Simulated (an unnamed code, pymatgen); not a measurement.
# Lattice constants of HfMo₂: measured and computed

HfMo₂ in the cubic space group Fd3̄m; a = 7.550 Å, as measured (Metallofizika 46, 84 (1973)). The cell and the atoms were relaxed at zero pressure with six functionals in the unnamed code.

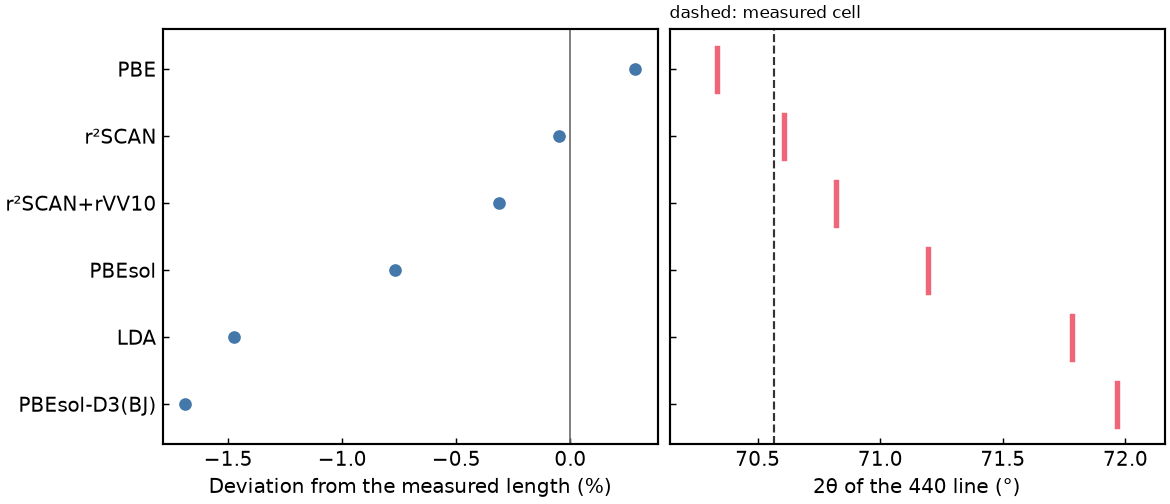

r²SCAN comes closest to the measured volume (−0.2 %); PBEsol-D3(BJ) gives the smallest cell (−5.0 %) and PBE the largest (+0.9 %). LDA, PBEsol and PBE follow in their usual order: LDA binds most strongly, PBE least. The dispersion correction in PBEsol-D3(BJ) makes the cell's volume 2.8 % smaller than with PBEsol alone. In a powder pattern that matters: with Cu Kα radiation (1.5418 Å) the (440) line stands at 70.57° for the measured cell and between 70.34° and 71.96° for the computed ones, a smaller cell giving the larger angle. The computed cells leave out thermal expansion and zero-point motion, which usually make a real cell slightly larger; the temperature of the measurement isn't recorded.

| functional | a (Å) | volume (%) |
| --- | --- | --- |
| measured | 7.550 |  |
| PBEsol-D3(BJ) | 7.423 | −5.0 |
| LDA | 7.439 | −4.4 |
| PBEsol | 7.492 | −2.3 |
| r²SCAN+rVV10 | 7.526 | −0.9 |
| r²SCAN | 7.546 | −0.2 |
| PBE | 7.572 | +0.9 |

What the underlying runs cost (HfMo2), all on 4 threads of Arm Neoverse V2, shared host:

| program | run | level | atoms | k-mesh | cutoff | wall time |
| --- | --- | --- | --- | --- | --- | --- |
| pymatgen | X-ray powder pattern | – | – | – | – | 1.7 s |
| unnamed code | cell relaxation | PBEsol | 6 | 8×8×8 | 420 eV | 16 s |
| unnamed code | cell relaxation | PBE | 6 | 8×8×8 | 420 eV | 14 s |
| unnamed code | cell relaxation | LDA | 6 | 8×8×8 | 420 eV | 17 s |
| unnamed code | cell relaxation | r2SCAN | 6 | 8×8×8 | 500 eV | 22 s |
| unnamed code | cell relaxation | r2SCAN+rVV10 | 6 | 8×8×8 | 500 eV | 28 s |
| unnamed code | cell relaxation | PBEsol-D3(BJ) | 6 | 8×8×8 | 420 eV | 18 s |
